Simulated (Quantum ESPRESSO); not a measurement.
# TlBr monolayer: projected density of states

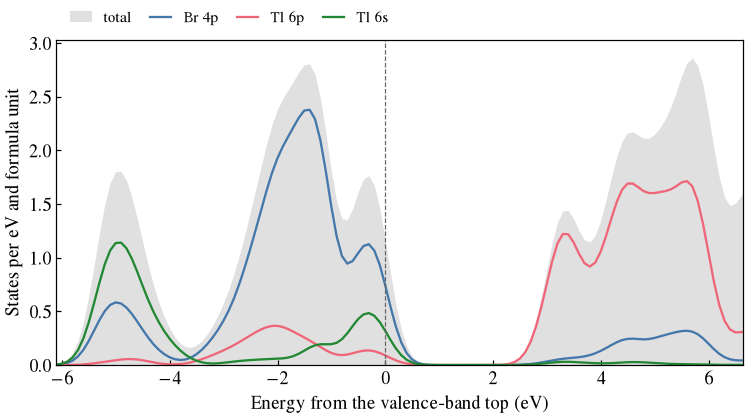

TlBr monolayer, with a = 4.367 Å and b = 4.341 Å in the plane. An LDA calculation by Quantum ESPRESSO (a plane-wave cutoff of 544 eV and 6 × 6 × 1 k-points). The curves are smoothed (Gaussian, σ = 0.26 eV). Zero is the top of the valence band.

At the top of the valence band, within 1 eV of its edge, the states are mainly Br 4p (64 %) with Tl 6s (27 %). Above the gap of 2.9 eV, the first 1.5 eV of empty states are mainly Tl 6p (82 %). The highest peak of filled states in the plot, at about −1.4 eV, is mostly Br 4p (85 %).

LDA as a rule gives too small a gap. Spin–orbit coupling is left out. It splits the 6p states of Tl by over 1 eV, which narrows such gaps, often by several tenths of an eV.

Wall times in the study that this comes from, which may hold more runs than are used here (LDA, TlBr, 4 atoms, k-mesh 6×6×1, cutoff 544.2 eV), all on 8 MPI ranks of Arm Neoverse N1, shared host:

| program | run | wall time |
| --- | --- | --- |
| Quantum ESPRESSO's pw.x | SCF | 48 s |
| Quantum ESPRESSO's projwfc.x | projections | 1.4 s |

Each time is that of one step. Some steps read the files of earlier runs, which need not all be listed here.

[This study's Quantum ESPRESSO runs used version 7.5.]
